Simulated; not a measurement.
# Neighbours in CaPt₂, shell by shell

CaPt₂, cubic, space group Fd3̄m (No. 227), with a = 7.651 Å. Cell and atoms were relaxed with r²SCAN.

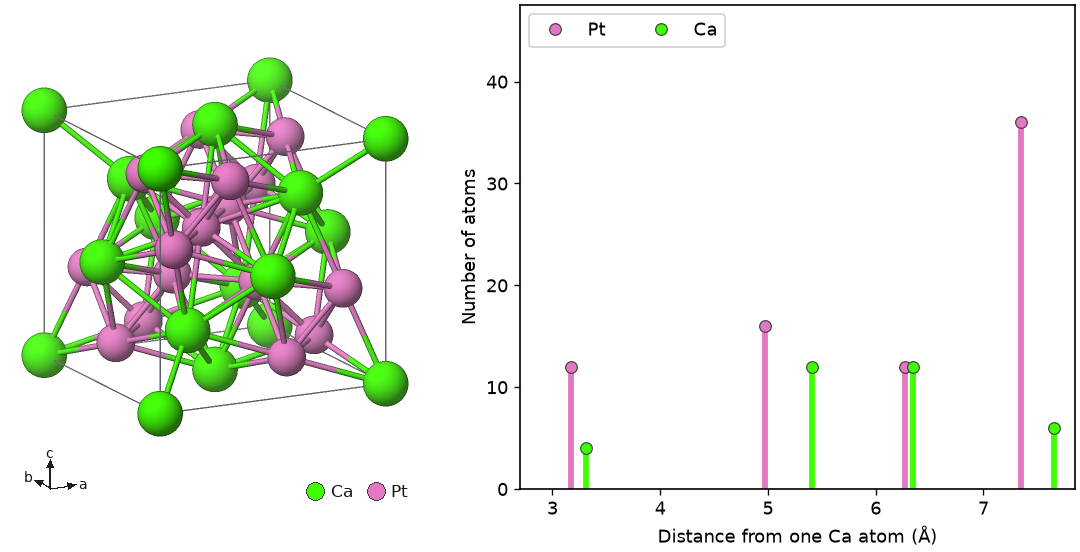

Counting outward from one Ca, the atoms come in shells: 12 Pt at 3.17 Å, 4 Ca at 3.31 Å, 16 Pt at 4.97 Å and 12 Ca at 5.41 Å. A pair distribution function has its peaks at these distances, each broadened by the atoms' motion. The nearest other Ca atoms lie 3.31 Å away, 1.04 times as far as the first shell.

| distance (Å) | element | atoms |
| --- | --- | --- |
| 3.172 | Pt | 12 |
| 3.313 | Ca | 4 |
| 4.970 | Pt | 16 |
| 5.410 | Ca | 12 |
| 6.272 | Pt | 12 |
| 6.344 | Ca | 12 |
| 7.346 | Pt | 36 |
| 7.651 | Ca | 6 |

The run says nothing on whether this crystal structure is the stable one.

The run (cell relaxation, r2SCAN, CaPt2, 6 atoms, k-mesh 9×9×9, cutoff 500 eV) took 21 s on 4 threads of Arm Neoverse V2, shared host.
